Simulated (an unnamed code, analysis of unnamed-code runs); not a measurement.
# Tl_Zn under the (100) surface of ZnF2: energy against depth, part 2 of 2

How does the energy of Tl_Zn change with depth under the (100) face of ZnF2? Model: a cell of 72 host atoms with 1 Zn taken out and 1 Tl put in, a symmetric slab with vacuum.

unnamed code; plane-wave PAW DFT, PBE; a slab with vacuum, neutral defects.

So far. Step 2 (The clean slab): On a dense mesh the slab's energy differs by under 1 meV an atom, so the sampling is kept; the layers are compared at one sampling, where most of this error should cancel, which was not tested. Step 3 (Does the supercell reconstruct?): Atoms end at most 0.01 Å from the small cell's positions, so the small cell's structure is at least a local minimum.

**4. The defect, layer by layer**

Level of this step: plane-wave PAW DFT, PBE, periodic cell with vacuum; relaxation of a neutral defect in a slab; PAW set soft_1 (unnamed code).

Each layer's defect is relaxed from random displacements. Layer 1 is shown in full.

File layer1_M1.relax/input.yaml:

```yaml
crystal:
  lattice:
    - [0.0, 9.39867, 0.0]
    - [-9.405888, 0.0, 0.0]
    - [0.0, 0.0, 22.0]
  atoms:
    - { symbol: Zn, position: [0.16735418, 0.23678335, 0.33212277] }
    - { symbol: Zn, position: [0.33402762, -0.00877143, 0.44398599] }
    - { symbol: Zn, position: [0.16741284, 0.24132002, 0.5555887] }
    - { symbol: Zn, position: [0.33359309, -0.01300707, 0.66747578] }
    - { symbol: F, position: [0.33411571, 0.35710149, 0.37079988] }
    - { symbol: F, position: [0.16743575, 0.38683855, 0.48475174] }
    - { symbol: F, position: [0.33400815, 0.17446613, 0.28634247] }
    - { symbol: F, position: [0.16738476, 0.099713, 0.40388416] }
    - { symbol: F, position: [0.33403193, 0.34987235, 0.59569641] }
    - { symbol: F, position: [0.16716412, 0.42452911, 0.71329647] }
    - { symbol: F, position: [0.33410225, 0.13678373, 0.51481728] }
    - { symbol: F, position: [0.16731724, 0.10721867, 0.62876738] }
    - { symbol: Zn, position: [0.16761276, 0.73694803, 0.33206226] }
    - { symbol: Zn, position: [0.3341309, 0.49134719, 0.4439128] }
    - { symbol: Zn, position: [0.16730333, 0.7412263, 0.55566207] }
    - { symbol: Zn, position: [0.33384166, 0.48683493, 0.66748253] }
    - { symbol: F, position: [0.33409085, 0.85709217, 0.37084346] }
    - { symbol: F, position: [0.16736033, 0.88677781, 0.48484054] }
    - { symbol: F, position: [0.33434016, 0.67485736, 0.28623687] }
    - { symbol: F, position: [0.16748059, 0.59976561, 0.40379236] }
    - { symbol: F, position: [0.33390339, 0.84973355, 0.59578029] }
    - { symbol: F, position: [0.1668343, 0.92478993, 0.71330793] }
    - { symbol: F, position: [0.33401796, 0.6368046, 0.51479434] }
    - { symbol: F, position: [0.16725998, 0.6070553, 0.62879783] }
    - { symbol: Zn, position: [0.50068874, 0.23681736, 0.332128] }
    - { symbol: Zn, position: [0.66736712, -0.00872959, 0.44399584] }
    - { symbol: Zn, position: [0.50073273, 0.24137236, 0.55561217] }
    - { symbol: Zn, position: [0.66693268, -0.01297422, 0.66747215] }
    - { symbol: F, position: [0.66743426, 0.3571089, 0.37080851] }
    - { symbol: F, position: [0.50076307, 0.38687614, 0.48476718] }
    - { symbol: F, position: [0.667332, 0.17461081, 0.28631149] }
    - { symbol: F, position: [0.50069668, 0.09974137, 0.40388367] }
    - { symbol: F, position: [0.66739949, 0.34984415, 0.59570895] }
    - { symbol: F, position: [0.50048414, 0.42454366, 0.71328141] }
    - { symbol: F, position: [0.66739649, 0.13686964, 0.51479238] }
    - { symbol: F, position: [0.50065275, 0.10725829, 0.62877693] }
    - { symbol: Zn, position: [0.50094814, 0.73705389, 0.3320746] }
    - { symbol: Zn, position: [0.66745838, 0.49134271, 0.44392242] }
    - { symbol: Zn, position: [0.50063638, 0.74127055, 0.55565718] }
    - { symbol: Tl, position: [0.66717158, 0.48684986, 0.66747791] }
    - { symbol: F, position: [0.66746676, 0.85713265, 0.37087777] }
    - { symbol: F, position: [0.50069761, 0.88678773, 0.48482998] }
    - { symbol: F, position: [0.6676456, 0.67522368, 0.28616423] }
    - { symbol: F, position: [0.50082862, 0.59979407, 0.40378053] }
    - { symbol: F, position: [0.66726014, 0.84976693, 0.59577587] }
    - { symbol: F, position: [0.50016051, 0.92473868, 0.71328362] }
    - { symbol: F, position: [0.667364, 0.63680898, 0.51480015] }
    - { symbol: F, position: [0.5006252, 0.6071267, 0.6288031] }
    - { symbol: Zn, position: [0.83403181, 0.23682443, 0.33212562] }
    - { symbol: Zn, position: [1.00069958, -0.00879264, 0.44398531] }
    - { symbol: Zn, position: [0.83408083, 0.24133484, 0.55558954] }
    - { symbol: Zn, position: [1.00026348, -0.0130147, 0.66748811] }
    - { symbol: F, position: [1.00078586, 0.35707233, 0.37081299] }
    - { symbol: F, position: [0.83411319, 0.38685634, 0.48475278] }
    - { symbol: F, position: [1.00065752, 0.17456146, 0.28631189] }
    - { symbol: F, position: [0.83405568, 0.09973436, 0.4038733] }
    - { symbol: F, position: [1.00071446, 0.3498364, 0.5956972] }
    - { symbol: F, position: [0.83379107, 0.42451002, 0.71329123] }
    - { symbol: F, position: [1.00075011, 0.13682356, 0.5147896] }
    - { symbol: F, position: [0.83401178, 0.10717415, 0.62873119] }
    - { symbol: Zn, position: [0.83427574, 0.73704957, 0.33207174] }
    - { symbol: Zn, position: [1.00078866, 0.49134416, 0.44391801] }
    - { symbol: Zn, position: [0.83397895, 0.74123916, 0.55566273] }
    - { symbol: Zn, position: [1.00049763, 0.48675112, 0.66749407] }
    - { symbol: F, position: [1.00078835, 0.85710875, 0.37083971] }
    - { symbol: F, position: [0.83402654, 0.88681777, 0.48484613] }
    - { symbol: F, position: [1.00097656, 0.67485912, 0.28623804] }
    - { symbol: F, position: [0.83413157, 0.59976962, 0.40377144] }
    - { symbol: F, position: [1.00057406, 0.84971132, 0.59579802] }
    - { symbol: F, position: [0.83347743, 0.9249827, 0.71334888] }
    - { symbol: F, position: [1.00068252, 0.63683184, 0.51478153] }
    - { symbol: F, position: [0.83395841, 0.60708662, 0.62880818] }
basis:
  ecutwfc: 420
  xc_grid: 2
hamiltonian:
  xc: pbe
  pseudopotentials: { kind: paw, paw: { folder: soft_1 } }
kpoints:
  mp_grid: { grid: [2, 2, 1] }
magnetization:
  spin_polarized: true
  initial_magnetization: 1
  spin_locking: { lock_magnetization: hard }
scf:
  occupations: { method: fermi_dirac, width: 0.01 }
  max_iter: 100
output:
  forces: true
relax:
  f_tol: 0.03
  max_steps: 90
  random_displacement: { amplitude: 0.05, seed: 6384 }
```

Launch:

```sh
> dft run input.yaml --threads 32 --pin off --max-ram 84787MiB --backend cuda --events-out ev --progress --plain --runs-dir out --max-vram 78GiB
```

The program printed:

```text
[...]
Crystal: 72 atoms, lattice volume = 1944.862 Å³
Basis set: ecut = 420 eV, 37993 PW (Γ), exchange–correlation on 128×128×300 points (8 copies of the dense FFT grid, shifted against one another)
Bands: 385, of which v1, the nominal top of the filled ones, is band 313 counted from 1 (312 counted from 0)
[...]
k-points: 4
[...]
SCF 1 converged in 9 iterations: F = -126608.038036 eV  dr2 = 2.96e-6
[...]
relax step   1: F+E_penalty+E_count = -126608.03803631 eV  Δ(F+E_penalty+E_count) = +0.000e0 eV  max|allowed force component| = 3.164e0 eV/Å  Δτ_max = 0.0000 Å  (9 SCF iters, dr2 threshold 2.25e-5 eV, [...]
[...]
SCF 6 converged in 10 iterations: F = -126611.282335 eV  dr2 = 1.56e-8
[...]
SCF 8 converged in 10 iterations: F = -126611.303978 eV  dr2 = 9.67e-9
[...]
SCF 9 converged in 9 iterations: F = -126611.305667 eV  dr2 = 2.59e-9
[...]
SCF converged after 9 iterations
[...]
```

It took 18 s on 1 × NVIDIA GB200 with 32 threads of Arm Neoverse V2, shared host; peak memory 1.6 GiB; 1.7 min of CPU time.

The steps of the relaxation:

```
step  energy less that of the first step (eV)  largest force component (eV/Å)
   1                                   0.0000                          3.1635
   2                                  -2.1973                          1.3961
   3                                  -3.0762                          0.5066
   4                                  -3.1998                          0.1891
   5                                  -3.1675                          0.5224
   6                                  -3.2443                          0.0663
   7                                  -3.2601                          0.0355
   8                                  -3.2659                          0.0348
   9                                  -3.2676                          0.0198
```

Relaxation step 5 was tried and not accepted.

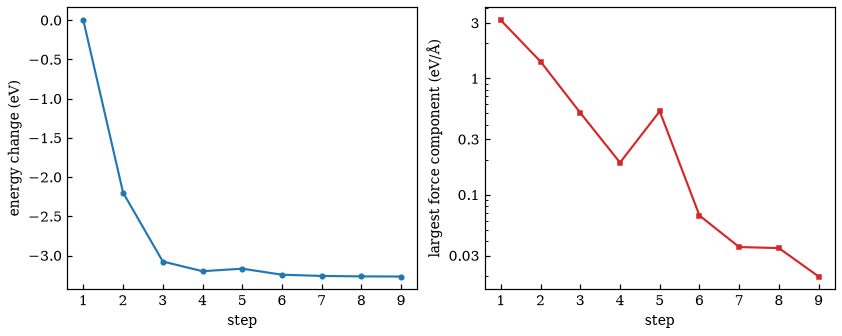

Energy and largest force along the relaxation.

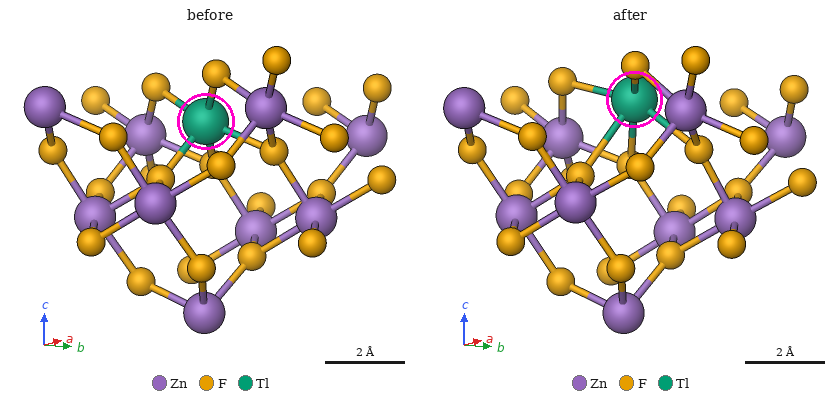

Before and after: the atoms that start within 5 Å of the centre. Tl40, which moves most, is ringed if it is among them.

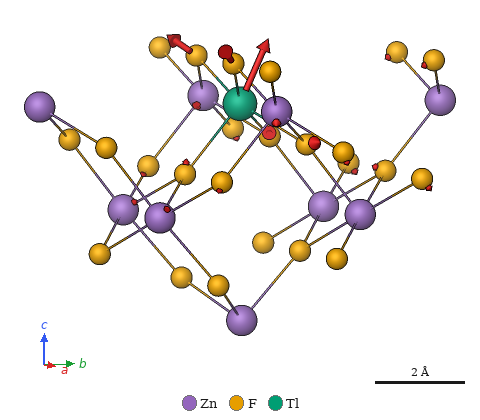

Displacements in the relaxation from the typed sites near the centre, exaggerated, the mean shift taken out; the longest in the cell stands for 0.65 Å.

The atoms that moved most (Å, from the sites as typed, ahead of the random displacement, the mean shift of all atoms taken out):

| atom | dx | dy | dz | length |
| --- | --- | --- | --- | --- |
| Tl40 | -0.269 | 0.002 | 0.593 | 0.651 |
| F58 | 0.196 | 0.326 | 0.174 | 0.418 |
| F34 | 0.196 | -0.321 | 0.174 | 0.415 |
| F72 | -0.050 | 0.207 | 0.029 | 0.215 |
| F48 | -0.049 | -0.206 | 0.029 | 0.214 |
| Zn64 | 0.023 | 0.073 | -0.067 | 0.102 |
| Zn16 | 0.023 | -0.070 | -0.067 | 0.099 |
| F33 | -0.007 | 0.000 | 0.077 | 0.078 |

Neighbours of Tl40 at the end:

```
atom  distance (Å)
 F34         2.241
 F58         2.242
 F72         2.444
 F48         2.444
 F33         2.606
Zn64         3.285
Zn16         3.285
 F45         3.753
```

All relaxations:

```csv
layer,depth (Å),moment (μB),outcome,structures computed,largest displacement from the input (Å),time
1,1.01,1,converged,9,0.65,18 s
2,3.47,1,converged,8,0.72,14 s
```

The relaxation ends 45 meV an atom lower than the displaced start, with a largest force component of 0.020 eV/Å.

**5. Energies and states**

Single points on the relaxed structures give the energies, all at one sampling, and show where the defect's states lie.

File layer1_M1.point.pbe/input.yaml:

```yaml
crystal:
  lattice:
    - [0.0, 9.39867, 0.0]
    - [-9.405888, 0.0, 0.0]
    - [0.0, 0.0, 22.0]
  atoms:
    - { symbol: Zn, position: [0.16719752, 0.2362801, 0.33115176] }
    - { symbol: Zn, position: [0.33506884, -0.0077488, 0.44317562] }
[... 30 atom lines left out ...]
    - { symbol: F, position: [0.6673734, 0.35000589, 0.59901661] }
    - { symbol: F, position: [0.46629874, 0.40310434, 0.72100274] }
[... 5 atom lines left out ...]
    - { symbol: Tl, position: [0.66738149, 0.5148788, 0.69422378] }
[... 7 atom lines left out ...]
    - { symbol: F, position: [0.47873452, 0.61181315, 0.62992728] }
[... 9 atom lines left out ...]
    - { symbol: F, position: [0.868453, 0.40306779, 0.72100064] }
[... 13 atom lines left out ...]
    - { symbol: F, position: [0.85598853, 0.6118034, 0.62992652] }
basis:
  ecutwfc: 420
  xc_grid: 2
hamiltonian:
  xc: pbe
  pseudopotentials: { kind: paw, paw: { folder: soft_1 } }
kpoints:
  mp_grid: { grid: [2, 2, 1] }
magnetization:
  spin_polarized: true
  initial_magnetization: 1
  spin_locking: { lock_magnetization: hard }
scf:
  occupations: { method: fermi_dirac, width: 0.01 }
  max_iter: 100
output:
  forces: true
  eigenvalues: true
  eigenstates: { localisation: true }
  populations: true
checkpoint:
  write: "../layer1_M1.point.pbe.run"
  compress: false
  write_wavefunctions: false
  write_every: 100000
```

The program printed:

```text
[...]
Crystal: 72 atoms, lattice volume = 1944.862 Å³
Basis set: ecut = 420 eV, 37993 PW (Γ), exchange–correlation on 128×128×300 points (8 copies of the dense FFT grid, shifted against one another)
Bands: 385, of which v1, the nominal top of the filled ones, is band 313 counted from 1 (312 counted from 0)
[...]
spin=Collinear: Resta preconditioning applied to the charge; magnetization (m = ρ↑ − ρ↓) channel mixes plain (no charge-response kernel on spin).
SCF iter   2: F=—  HF=-126617.453528 eV  |F-HF|=—  |Δ(HF+E_count)|=    3.01e1  Δρ=1.66e-2 (↑1.60e-2 ↓1.66e-2)  dr2=2.17e1  dr2_m=9.34e-2  M=1.000 μB ∫|m|=1.090 μB  β_m=0.39  ethr=3.10e-3  ⟨swp⟩=3.0  H [...]
[...]
SCF iter   9: F=—  HF=-126611.305669 eV  |F-HF|=—  |Δ(HF+E_count)|=   2.99e-3  Δρ=1.64e-5 (↑1.64e-5 ↓1.64e-5)  dr2=1.27e-5  dr2_m=4.96e-8  M=1.000 μB ∫|m|=1.078 μB  β_m=0.64  ethr=4.71e-9  ⟨swp⟩=2.0   [...]
SCF iter  10: F=—  HF=-126611.305666 eV  |F-HF|=—  |Δ(HF+E_count)|=   2.32e-6  Δρ=3.13e-6 (↑2.67e-6 ↓3.13e-6)  dr2=3.96e-7  dr2_m=3.99e-9  M=1.000 μB ∫|m|=1.078 μB  β_m=0.68  ethr=2.04e-9  ⟨swp⟩=2.0   [...]
[...]
SCF 1 converged in 11 iterations: F = -126611.305667 eV  dr2 = 3.88e-8
[...]
SCF converged after 11 iterations
[...]
--- Löwdin populations: 72 sites ---
[...]
spilling = 0.004549 (of n_electrons = 625.000000)
[...]
```

It took 6.2 s on 1 × NVIDIA GB200 with 32 threads; peak memory 3.5 GiB.

States next to the filling edge at the first k-point, on the run's own zero (eigenstates.tsv). The participation number counts the atoms that a state is spread over, of 72; bands count from 0.

```csv
spin,band,energy (eV),occupation,participation,largest share on,share
down,306,-3.396,1.00,34.1,F67,0.05
down,307,-3.327,1.00,17.5,F10,0.15
down,308,-3.243,1.00,8.8,F46,0.14
down,309,-3.221,1.00,9.4,F31,0.14
down,310,-3.208,1.00,9.3,F43,0.14
down,311,-3.188,1.00,7.5,F10,0.20
down,312,-1.572,0.00,4.1,Tl40,0.42
down,313,0.560,0.00,62.2,Zn2,0.02
down,314,1.468,0.00,42.3,Zn4,0.06
down,315,2.399,0.00,23.8,Zn1,0.07
down,316,2.470,0.00,36.2,Zn28,0.07
up,307,-3.343,1.00,21.9,F10,0.13
up,308,-3.244,1.00,11.4,F22,0.12
up,309,-3.240,1.00,9.8,F10,0.18
up,310,-3.221,1.00,9.4,F31,0.14
up,311,-3.208,1.00,9.1,F43,0.14
up,312,-2.066,1.00,4.1,Tl40,0.43
up,313,0.546,0.00,62.7,Zn2,0.02
up,314,1.454,0.00,43.0,Zn4,0.05
up,315,2.397,0.00,24.4,Zn13,0.07
up,316,2.457,0.00,35.4,Zn28,0.07
up,317,2.855,0.00,44.7,Zn26,0.05
```

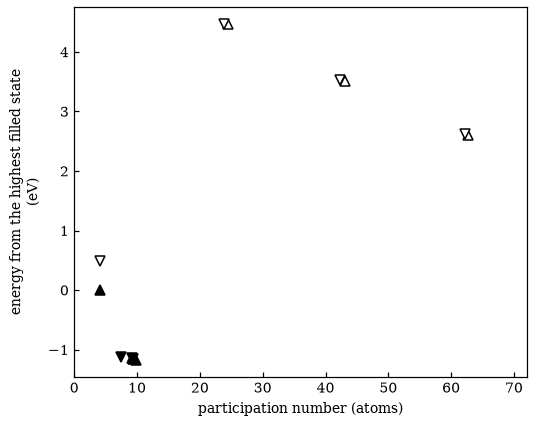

States next to the filling edge at the first k-point: energy against spread. Filled marks are occupied, open marks empty; triangles up and down are the spins.

Under PBE, periodic cell with vacuum at the first k-point of a 2×2×1 Γ-centred mesh, the highest filled state is spin up, spread over 4 of 72 atoms, and the lowest empty one, 0.49 eV above it, is spin down, spread over 4 of 72 atoms.

The largest moments in the atoms' spheres: Tl40 0.16, F34 0.15, F58 0.15, F48 0.06, F72 0.06, F33 0.02 μB.

Against the clean slab and Zn (hcp) and Tl (hcp):

```csv
layer,depth (Å),total moment (μB),formation energy (eV),against the deepest layer (eV)
1,1.01,1,2.08,-0.59
2,3.47,1,2.67,0.00
```

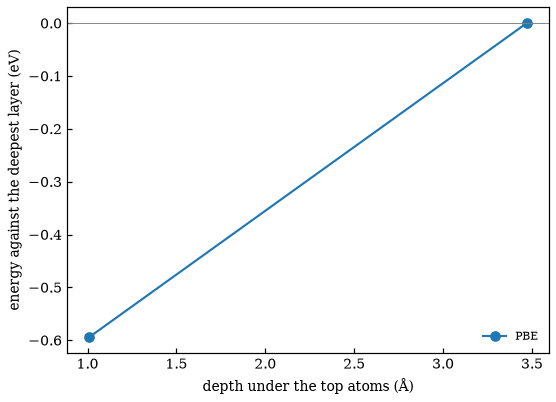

Lowest energy of the defect in each layer, against the deepest one.

**6. Outcome**

| Quantity | Value |
| --- | --- |
| highest less deepest of the layers obtained (PBE) | -0.59 eV |
| layer of the lowest energy (PBE) | 1 |

**Reading.** Under PBE Tl_Zn is 0.59 eV lower in layer 1 than in layer 2, 3.5 Å down, so it segregates to the surface. At 600 K the Boltzmann factor between the best layer and the deepest is about 10^5 a site, entropy of vibration left out. The clean slab's gap at this sampling is 3.65 eV. Limits: neutral states alone; one site a layer, which need not be the same crystallographic site in every layer, at most four layers; one defect on one side of the slab, 9.4 Å from its images and with no dipole correction; the deepest layer of so thin a slab is not yet bulk, and the thickness was not varied; the in-plane lattice is the database's, not relaxed here; no adsorbates, no temperature.

[Logs are printed without paths, hosts, clocks, repeated set-up lines and the standing remarks that a program may print on its own settings, such as how far it seeks lower states.]

[Hosts, paths, dates, database ids (printed as entryN), source tags and the programs' standing remarks are cut or masked in the printed files.]

[Maps of the electrostatic potential energy from the unnamed code leave out the sawtooth potential of an applied field or a dipole correction, so their vacuum need not be flat.]
